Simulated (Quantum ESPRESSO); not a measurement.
# How KZnF3 (Pm-3m) screens a charge (Quantum ESPRESSO)

Aim: the relaxed cell of KZnF3 (Pm-3m) and its electronic and static dielectric tensors, which screen a charged defect from its periodic copies.

Calculated with Quantum ESPRESSO 7.5; Quantum ESPRESSO plane-wave DFT, PBEsol, GBRV 1.5 PBEsol potentials.

## Step 1: The structure

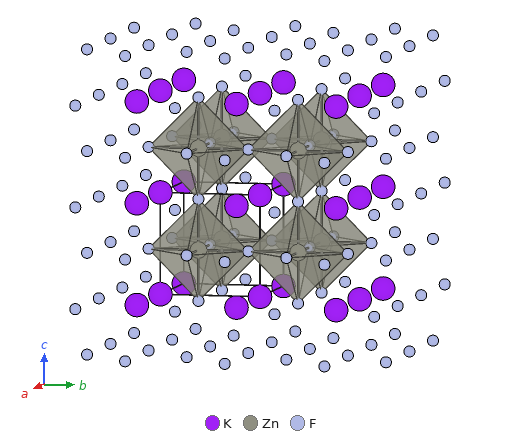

The cell as given, slightly off an axis (potassium purple, zinc grey, fluorine light blue). 2×2×2 cells are drawn. Some periodic images of atoms are drawn too.

## Step 2: Relaxing cell and atoms

Linear response needs a structure at rest, so cell and atoms are relaxed first, and a last SCF run takes the basis of the final cell.

pw.in

```
&CONTROL
  calculation = 'vc-relax'
  prefix = 'pwscf'
  outdir = './tmp'
  pseudo_dir = './pseudo'
  tprnfor = .true.
  tstress = .true.
  disk_io = 'low'
  nstep = 70
  forc_conv_thr = 0.00019
  etot_conv_thr = 0.0001
/
&SYSTEM
  ibrav = 0
  nat = 5
  ntyp = 3
  ecutwfc = 40
  ecutrho = 324
  nbnd = 29
  occupations = 'fixed'
/
&ELECTRONS
  conv_thr = 5d-09
  electron_maxstep = 100
  mixing_beta = 0.5
/
&IONS
  ion_dynamics = 'bfgs'
/
&CELL
  press_conv_thr = 0.3
/
ATOMIC_SPECIES
K     39.0983 k_pbesol_v1.4.uspp.F.UPF
Zn    65.3800 zn_pbesol_v1.uspp.F.UPF
F     18.9984 f_pbesol_v1.4.uspp.F.UPF
CELL_PARAMETERS angstrom
   4.0474168000    0.0000000000    0.0000000000
   0.0000000000    4.0474168000    0.0000000000
   0.0000000000    0.0000000000    4.0474168000
ATOMIC_POSITIONS crystal
K      0.0000000000    0.0000000000    0.0000000000
Zn     0.5000000000    0.5000000000    0.5000000000
F      0.0000000000    0.5000000000    0.5000000000
F      0.5000000000    0.0000000000    0.5000000000
F      0.5000000000    0.5000000000    0.0000000000
K_POINTS automatic
7 7 7 0 0 0
```

Launch:

```
> OMP_NUM_THREADS=1 mpirun -n 4 pw.x -nk 4 -in pw.in > pw.out
```

The program printed:

```text
[shortened: banners, details of potentials and solvers, and blank lines are left out]
     Message from routine setup:
     using ibrav=0 with symmetry is DISCOURAGED, use correct ibrav instead
     K-points division:     npool     =       4
     G-vector sticks info
     bravais-lattice index     =            0
     lattice parameter (alat)  =       7.6485  a.u.
     unit-cell volume          =     447.4355 (a.u.)^3
     number of atoms/cell      =            5
     number of atomic types    =            3
     number of electrons       =        50.00
     number of Kohn-Sham states=           29
     kinetic-energy cutoff     =      40.0000  Ry
     charge density cutoff     =     324.0000  Ry
     scf convergence threshold =      5.0E-09
     mixing beta               =       0.5000
     number of iterations used =            8  plain     mixing
     energy convergence thresh.=      1.0E-04
     force convergence thresh. =      1.9E-04
     press convergence thresh. =      3.0E-01
     Exchange-correlation= SLA  PW   PSX  PSC
                           (   1   4  10   8   0   0   0)
     nstep                     =           70
     crystal axes: (cart. coord. in units of alat)
               a(1) = (   1.000000   0.000000   0.000000 )
               a(2) = (   0.000000   1.000000   0.000000 )
               a(3) = (   0.000000   0.000000   1.000000 )
     PseudoPot. # 1 for K  read from file:
     k_pbesol_v1.4.uspp.F.UPF
     Pseudo is Ultrasoft + core correction, Zval =  9.0
[...]
PseudoPot. # 2 for Zn read from file:
     zn_pbesol_v1.uspp.F.UPF
     Pseudo is Ultrasoft, Zval = 20.0
[...]
PseudoPot. # 3 for F  read from file:
     f_pbesol_v1.4.uspp.F.UPF
     Pseudo is Ultrasoft, Zval =  7.0
     atomic species   valence    mass     pseudopotential
     K                 9.00    39.09830     K ( 1.00)
     Zn               20.00    65.38000     Zn( 1.00)
     F                 7.00    18.99840     F ( 1.00)
     48 Sym. Ops., with inversion, found
     site n.     atom                  positions (alat units)
         1        K      tau(   1) = (   0.0000000   0.0000000   0.0000000  )
         2        Zn     tau(   2) = (   0.5000000   0.5000000   0.5000000  )
[...]
number of k points=    20
                       cart. coord. in units 2pi/alat
        k(    1) = (   0.0000000   0.0000000   0.0000000), wk =   0.0058309
        k(    2) = (   0.0000000   0.0000000   0.1428571), wk =   0.0349854
[...]
Dense  grid:    43867 G-vectors     FFT dimensions: (  45,  45,  45)
     Smooth grid:    15419 G-vectors     FFT dimensions: (  32,  32,  32)
     starting charge      49.4962, renormalised to      50.0000
     Self-consistent Calculation
     iteration #  1     ecut=    40.00 Ry     beta= 0.50
     total energy              =    -663.86319514 Ry
     estimated scf accuracy    <       0.70939735 Ry
     iteration #  2     ecut=    40.00 Ry     beta= 0.50
[...]
total energy              =    -664.16347638 Ry
     estimated scf accuracy    <          7.9E-09 Ry
     iteration # 10     ecut=    40.00 Ry     beta= 0.50
[...]
k = 0.0000 0.0000 0.0000 (  1935 PWs)   bands (ev):
  -117.3117 -71.6879 -71.6879 -71.6879 -22.1557 -16.7686 -16.1206 -16.1206
    -5.7071  -5.7071  -5.7071   0.5413   0.5413   0.5413   1.2363   1.2363
[...]
k = 0.0000 0.0000 0.1429 (  1895 PWs)   bands (ev):
  -117.3117 -71.6879 -71.6879 -71.6879 -22.1512 -16.7439 -16.1437 -16.1192
    -5.7053  -5.6972  -5.6972   0.1314   0.5507   0.5507   1.1679   1.1679
[...]
[... the bands of further k-points are left out ...]
     highest occupied, lowest unoccupied level (ev):     4.5933    8.4154
!    total energy              =    -664.16347638 Ry
     estimated scf accuracy    <          2.1E-09 Ry
[...]
new unit-cell volume =    446.28188 a.u.^3 (    66.13215 Ang^3 )
[...]
CELL_PARAMETERS (angstrom)
   4.043935473   0.000000000   0.000000000
   0.000000000   4.043935473   0.000000000
[...]
ATOMIC_POSITIONS (crystal)
K                0.0000000000        0.0000000000        0.0000000000
Zn               0.5000000000        0.5000000000        0.5000000000
[...]
Self-consistent Calculation
[...]
k = 0.0000 0.0000 0.0000 (  1935 PWs)   bands (ev):
[...]
k = 0.0000 0.0000 0.1430 (  1895 PWs)   bands (ev):
[...]
[... the bands of further k-points are left out ...]
     highest occupied, lowest unoccupied level (ev):     4.6550    8.4880
!    total energy              =    -664.16350961 Ry
[...]
convergence has been achieved in   6 iterations
     Forces acting on atoms (cartesian axes, Ry/au):
[...]
Total force =     0.000000     Total SCF correction =     0.000000
          total   stress  (Ry/bohr**3)                   (kbar)     P=       -1.06
[...]
number of scf cycles    =   3
     number of bfgs steps    =   2
     enthalpy           old  =    -664.1635029229 Ry
     enthalpy           new  =    -664.1635096098 Ry
     CASE: enthalpy          _new < enthalpy          _old
     new trust radius        =       0.0028744511 bohr
[...]
new unit-cell volume =    444.76516 a.u.^3 (    65.90740 Ang^3 )
[...]
CELL_PARAMETERS (angstrom)
[...]
ATOMIC_POSITIONS (crystal)
[...]
Self-consistent Calculation
[...]
k = 0.0000 0.0000 0.0000 (  1935 PWs)   bands (ev):
[...]
k = 0.0000 0.0000 0.1431 (  1895 PWs)   bands (ev):
[...]
[... the bands of further k-points are left out ...]
     highest occupied, lowest unoccupied level (ev):     4.6734    8.5096
!    total energy              =    -664.16351131 Ry
[...]
convergence has been achieved in   6 iterations
     Forces acting on atoms (cartesian axes, Ry/au):
[...]
Total force =     0.000000     Total SCF correction =     0.000000
          total   stress  (Ry/bohr**3)                   (kbar)     P=        0.08
[...]
bfgs converged in   5 scf cycles and   4 bfgs steps
[...]
End of BFGS Geometry Optimization
     Final enthalpy           =    -664.1635113115 Ry
[...]
new unit-cell volume =    445.15447 a.u.^3 (    65.96509 Ang^3 )
[...]
CELL_PARAMETERS (angstrom)
[...]
ATOMIC_POSITIONS (crystal)
[...]
Self-consistent Calculation
[...]
c_bands:  1 eigenvalues not converged
     c_bands:  1 eigenvalues not converged
     c_bands:  1 eigenvalues not converged
     c_bands:  1 eigenvalues not converged
[...]
End of self-consistent calculation
          k = 0.0000 0.0000 0.0000 (  1935 PWs)   bands (ev):
  -117.2372 -71.6138 -71.6138 -71.6138 -22.0926 -16.7307 -16.0756 -16.0756
    -5.6452  -5.6452  -5.6452   0.5803   0.5803   0.5803   1.3073   1.3073
[...]
k = 0.0000 0.0000 0.1431 (  1895 PWs)   bands (ev):
  -117.2371 -71.6138 -71.6138 -71.6138 -22.0880 -16.7058 -16.0990 -16.0742
    -5.6431  -5.6351  -5.6351   0.1747   0.5901   0.5901   1.2358   1.2358
[...]
[... the bands of further k-points are left out ...]
     highest occupied, lowest unoccupied level (ev):     4.6734    8.5096
!    total energy              =    -664.16339177 Ry
[...]
The total energy is the sum of the following terms:
     one-electron contribution =    -549.68515946 Ry
     hartree contribution      =     297.11333048 Ry
     xc contribution           =     -78.59952518 Ry
     ewald contribution        =    -332.99203761 Ry
     convergence has been achieved in  11 iterations
     Forces acting on atoms (cartesian axes, Ry/au):
     atom    1 type  1   force =     0.00000000    0.00000000    0.00000000
     atom    2 type  2   force =     0.00000000    0.00000000    0.00000000
[...]
Total force =     0.000000     Total SCF correction =     0.000000
          total   stress  (Ry/bohr**3)                   (kbar)     P=       -0.33
  -0.00000221   0.00000000   0.00000000           -0.33        0.00        0.00
   0.00000000  -0.00000221   0.00000000            0.00       -0.33        0.00
[...]
JOB DONE.
```

It took 30 s on 4 MPI ranks of Arm Neoverse V1, shared host; peak memory 0.43 GiB; 2 min of CPU time.

The volume goes from 66.30 to 65.97 Å³, a change of -0.5 %.

## Step 3: Response to a field and to displacements

After an SCF run on the relaxed cell, ph.x solves the response to a uniform field (electronic tensor, Born charges) and to each displacement at the zone centre; dynmat.x imposes the sum rule and adds the polar modes' share, which gives the static tensor.

pw.in

```
&CONTROL
  calculation = 'scf'
  prefix = 'pwscf'
  outdir = './tmp'
  pseudo_dir = './pseudo'
  tprnfor = .true.
  disk_io = 'low'
/
&SYSTEM
  ibrav = 0
  nat = 5
  ntyp = 3
  ecutwfc = 40
  ecutrho = 324
  nbnd = 29
  occupations = 'fixed'
/
&ELECTRONS
  conv_thr = 5d-09
  electron_maxstep = 100
  mixing_beta = 0.5
/
ATOMIC_SPECIES
K     39.0983 k_pbesol_v1.4.uspp.F.UPF
Zn    65.3800 zn_pbesol_v1.uspp.F.UPF
F     18.9984 f_pbesol_v1.4.uspp.F.UPF
CELL_PARAMETERS angstrom
   4.0405272995    0.0000000000    0.0000000000
   0.0000000000    4.0405272995    0.0000000000
   0.0000000000    0.0000000000    4.0405272995
ATOMIC_POSITIONS crystal
K      0.0000000000    0.0000000000    0.0000000000
Zn     0.5000000000    0.5000000000    0.5000000000
F      0.0000000000    0.5000000000    0.5000000000
F      0.5000000000    0.0000000000    0.5000000000
F      0.5000000000    0.5000000000    0.0000000000
K_POINTS automatic
6 6 6 0 0 0
```

ph.in

```
dielectric tensors
&INPUTPH
  prefix = 'pwscf'
  outdir = './tmp'
  tr2_ph = 1d-15
  epsil = .true.
  trans = .true.
  fildyn = 'dyn'
  alpha_mix(1) = 0.5
/
0.0 0.0 0.0
```

dynmat.in

```
&INPUT
  fildyn = 'dyn'
  asr = 'crystal'
  lperm = .true.
/
```

Launch:

```
> OMP_NUM_THREADS=1 mpirun -n 4 pw.x -nk 4 -in pw.in > pw.out
> OMP_NUM_THREADS=1 mpirun -n 4 ph.x -nk 4 -in ph.in > ph.out
> OMP_NUM_THREADS=1 dynmat.x -in dynmat.in > dynmat.out
```

The program printed:

```text
[shortened: banners, details of potentials and solvers, and blank lines are left out]
[banner, memory and clock lines left out]
     ./tmp/pwscf.save/
     IMPORTANT: XC functional enforced from input :
     Exchange-correlation= PBESOL
                           (   1   4  10   8   0   0   0)
     Any further DFT definition will be discarded
     Please, verify this is what you really want
     G-vector sticks info
     Number and degeneracy of irreps per q-point
       N         xq(1)         xq(2)         xq(3)   N irreps
       1   0.000000000   0.000000000   0.000000000       5
        3   3   3   3   3
     Calculation of q =    0.0000000   0.0000000   0.0000000
     dielectric tensors
     bravais-lattice index     =            0
     lattice parameter (alat)  =       7.6355  a.u.
     unit-cell volume          =     445.1545 (a.u.)^3
     number of atoms/cell      =            5
     number of atomic types    =            3
     kinetic-energy cut-off    =      40.0000  Ry
     charge density cut-off    =     324.0000  Ry
     convergence threshold     =      1.0E-15
     beta                      =       0.5000
     number of iterations used =            4
     Exchange-correlation= PBESOL
                           (   1   4  10   8   0   0   0)
     crystal axes: (cart. coord. in units of alat)
               a(1) = (  1.0000  0.0000  0.0000 )
               a(2) = (  0.0000  1.0000  0.0000 )
               a(3) = (  0.0000  0.0000  1.0000 )
     Atoms inside the unit cell:
     site n.  atom      mass           positions (alat units)
        1  K      39.0983   tau(    1) = (    0.00000    0.00000    0.00000  )
        2  Zn     65.3800   tau(    2) = (    0.50000    0.50000    0.50000  )
        3  F      18.9984   tau(    3) = (    0.00000    0.50000    0.50000  )
        4  F      18.9984   tau(    4) = (    0.50000    0.00000    0.50000  )
        5  F      18.9984   tau(    5) = (    0.50000    0.50000    0.00000  )
     Computing dynamical matrix for
                    q = (   0.0000000   0.0000000   0.0000000 )
     49 Sym.Ops. (with q -> -q+G )
     G cutoff =  478.4748  (  43819 G-vectors)     FFT grid: ( 45, 45, 45)
     G cutoff =  236.2839  (  15275 G-vectors)  smooth grid: ( 32, 32, 32)
     number of k points=    20
                       cart. coord. in units 2pi/alat
        k(    1) = (   0.0000000   0.0000000   0.0000000), wk =   0.0092593
[... left out ...]
     PseudoPot. # 1 for K  read from file:
     k_pbesol_v1.4.uspp.F.UPF
     Pseudo is Ultrasoft + core correction, Zval =  9.0
[...]
PseudoPot. # 2 for Zn read from file:
     zn_pbesol_v1.uspp.F.UPF
     Pseudo is Ultrasoft, Zval = 20.0
[...]
PseudoPot. # 3 for F  read from file:
     f_pbesol_v1.4.uspp.F.UPF
     Pseudo is Ultrasoft, Zval =  7.0
     Mode symmetry, O_h (m-3m)  point group:
     Electric field:
     Dielectric constant
     Born effective charges as d Force / d E
     Atomic displacements:
     There are    5 irreducible representations
     Representation     1      3 modes -  To be done
     Representation     2      3 modes -  To be done
     Representation     3      3 modes -  To be done
[... left out ...]
           atom    3  F     Mean Z*:       -1.16196
      Ex  (       -1.69869        0.00000        0.00000 )
      Ey  (        0.00000       -0.89359        0.00000 )
      Ez  (        0.00000        0.00000       -0.89359 )
           atom    4  F     Mean Z*:       -1.16196
      Ex  (       -0.89359        0.00000        0.00000 )
      Ey  (        0.00000       -1.69869        0.00000 )
      Ez  (        0.00000        0.00000       -0.89359 )
           atom    5  F     Mean Z*:       -1.16196
      Ex  (       -0.89359        0.00000        0.00000 )
      Ey  (        0.00000       -0.89359        0.00000 )
      Ez  (        0.00000        0.00000       -1.69869 )
          Effective charges Sum: Mean:       -0.00034
             -0.00034        0.00000        0.00000
[... left out ...]
          Effective charges (d Force / dE) in cartesian axis with asr applied:
           atom    1  K     Mean Z*:        1.18693
      E*x (        1.18693        0.00000        0.00000 )
      E*y (        0.00000        1.18693        0.00000 )
      E*z (        0.00000        0.00000        1.18693 )
           atom    2  Zn    Mean Z*:        2.29873
      E*x (        2.29873        0.00000        0.00000 )
      E*y (        0.00000        2.29873        0.00000 )
      E*z (        0.00000        0.00000        2.29873 )
           atom    3  F     Mean Z*:       -1.16189
      E*x (       -1.69862        0.00000        0.00000 )
      E*y (        0.00000       -0.89352        0.00000 )
      E*z (        0.00000        0.00000       -0.89352 )
           atom    4  F     Mean Z*:       -1.16189
      E*x (       -0.89352        0.00000        0.00000 )
      E*y (        0.00000       -1.69862        0.00000 )
      E*z (        0.00000        0.00000       -0.89352 )
           atom    5  F     Mean Z*:       -1.16189
      E*x (       -0.89352        0.00000        0.00000 )
      E*y (        0.00000       -0.89352        0.00000 )
      E*z (        0.00000        0.00000       -1.69862 )
     Representation #   1 modes #   1   2   3
     Self-consistent Calculation
[... left out ...]
     Self-consistent Calculation
[... left out ...]
          Dielectric constant in cartesian axis
          (       2.410788602       0.000000000       0.000000000 )
          (       0.000000000       2.410788602       0.000000000 )
          (       0.000000000       0.000000000       2.410788602 )
[... left out ...]
     freq (    1) =      -0.828737 [THz] =     -27.643677 [cm-1]
     freq (    2) =      -0.828737 [THz] =     -27.643677 [cm-1]
     freq (    3) =      -0.828737 [THz] =     -27.643677 [cm-1]
     freq (    4) =       3.626602 [THz] =     120.970435 [cm-1]
     freq (    5) =       3.626602 [THz] =     120.970435 [cm-1]
     freq (    6) =       3.626602 [THz] =     120.970435 [cm-1]
     freq (    7) =       4.318358 [THz] =     144.044932 [cm-1]
     freq (    8) =       4.318358 [THz] =     144.044932 [cm-1]
     freq (    9) =       4.318358 [THz] =     144.044932 [cm-1]
     freq (   10) =       5.374429 [THz] =     179.271666 [cm-1]
     freq (   11) =       5.374429 [THz] =     179.271666 [cm-1]
     freq (   12) =       5.374429 [THz] =     179.271666 [cm-1]
     freq (   13) =      12.854747 [THz] =     428.788192 [cm-1]
     freq (   14) =      12.854747 [THz] =     428.788192 [cm-1]
     freq (   15) =      12.854747 [THz] =     428.788192 [cm-1]
[... left out ...]
     freq (   1-   3) =        -27.6  [cm-1]   --> T_1u G_15  G_4- I
     freq (   4-   6) =        121.0  [cm-1]   --> T_1u G_15  G_4- I
     freq (   7-   9) =        144.0  [cm-1]   --> T_2u G_25  G_5-
     freq (  10-  12) =        179.3  [cm-1]   --> T_1u G_15  G_4- I
     freq (  13-  15) =        428.8  [cm-1]   --> T_1u G_15  G_4- I
```

The job ended after 4.9 min (4 MPI ranks; peak memory 0.48 GiB; 20 min of CPU time).

dynmat.x ends with

```
# mode   [cm-1]    [THz]      IR
    1     -0.00   -0.0000    0.0000
    2      0.00    0.0000    0.0000
    3      0.00    0.0000    0.0000
    4    121.27    3.6355    1.3466
    5    121.27    3.6355    1.3466
    6    121.27    3.6355    1.3466
    7    144.04    4.3184    0.0000
    8    144.04    4.3184    0.0000
    9    144.04    4.3184    0.0000
   10    177.93    5.3341    3.4752
   11    177.93    5.3341    3.4752
   12    177.93    5.3341    3.4752
   13    428.87   12.8573    3.3171
   14    428.87   12.8573    3.3171
   15    428.87   12.8573    3.3171

Electronic dielectric permittivity tensor (relative, adimensional)
         2.410789    0.000000    0.000000
         0.000000    2.410789    0.000000
         0.000000    0.000000    2.410789

 ... with zone-center polar mode contributions
         9.503844   -0.000000   -0.000000
        -0.000000    9.503844   -0.000000
        -0.000000   -0.000000    9.503844
```

Electronic dielectric tensor:

```
2.41 0.00 0.00
0.00 2.41 0.00
0.00 0.00 2.41
```

Static dielectric tensor:

```
9.50 0.00 0.00
0.00 9.50 0.00
0.00 0.00 9.50
```

Optical modes at the zone centre without the long-range field (cm⁻¹): 121, 121, 121, 144, 144, 144, 178, 178, 178, 429, 429, 429.

## Step 4: What came out

| Item | Value |
| --- | --- |
| electronic dielectric constant, mean | 2.41 |
| static dielectric constant, mean | 9.50 |
| lowest optical mode | 121 cm⁻¹ |
| highest optical mode without the long-range field | 429 cm⁻¹ |

In words: The electrons alone screen by 2.41 on average and the ions raise this to 9.50, so the ions give 75 % of the static constant. All optical modes are real, so the cell is stable against zone-centre distortions; other wavevectors weren't tested. Before the sum rule the lowest modes stood at -28 cm⁻¹, a measure of the numerical error of soft modes. A semilocal functional tends to give too large an electronic constant, the mesh wasn't converged for it, and all is harmonic and at 0 K.

[Logs are printed without paths, hosts, clocks, repeated set-up lines and the standing remarks that a program may print on its own settings, such as how far it seeks lower states.]

[Hosts, paths, dates, database ids (printed as entryN), source tags and the programs' standing remarks are cut or masked in the printed files.]
